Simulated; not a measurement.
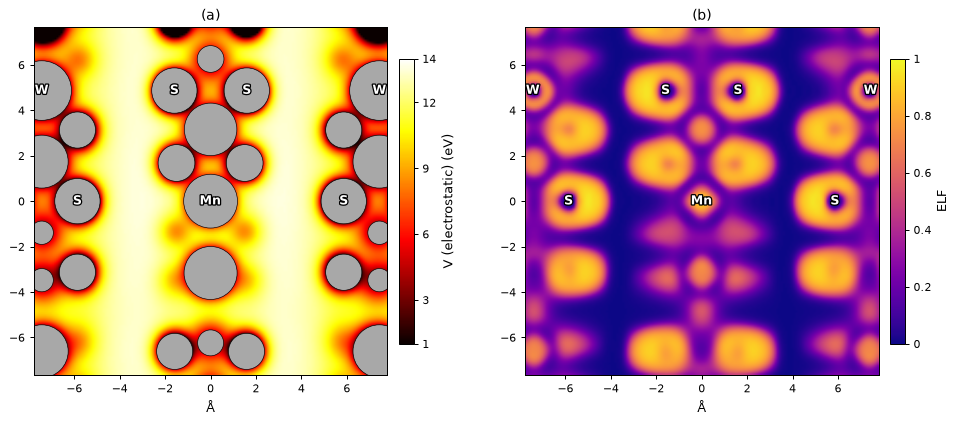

Figure. MnW$_{13}$S$_{28}$ (cell charge −1, with a compensating background) (cell with a defect). (a) electrostatic potential (local pseudopotential plus Hartree) felt by an electron; (b) ELF on the (110) plane of the calculation cell. Grey discs cover the atomic cores in the potential map.

Spin-polarised.

Method: DFT PBE, scalar-relativistic, plane waves, PAW.

In a PAW calculation such maps are meaningful between the atoms, not at the nuclei.

What does the map show?

- Atoms in the plane: Mn, W and S.
- Atoms just off the plane (W, 0.6 Å away and S, 0.6 Å away) can leave unmarked features too.
- The features right at Mn and W lie inside the PAW spheres, where the map follows smoothed inner orbitals and isn't to be read closely.
- Outside the cores the potential energy rises away from the atoms and is highest about 2.4 Å from the nearest atoms; its zero is arbitrary.

Run time: a run of the PBE relaxation behind this (42 atoms in its input) took 2.3 min on 4 threads of Arm Neoverse V1, with a peak memory of 4.2 GiB. The host was shared with other jobs. The program was a development build.
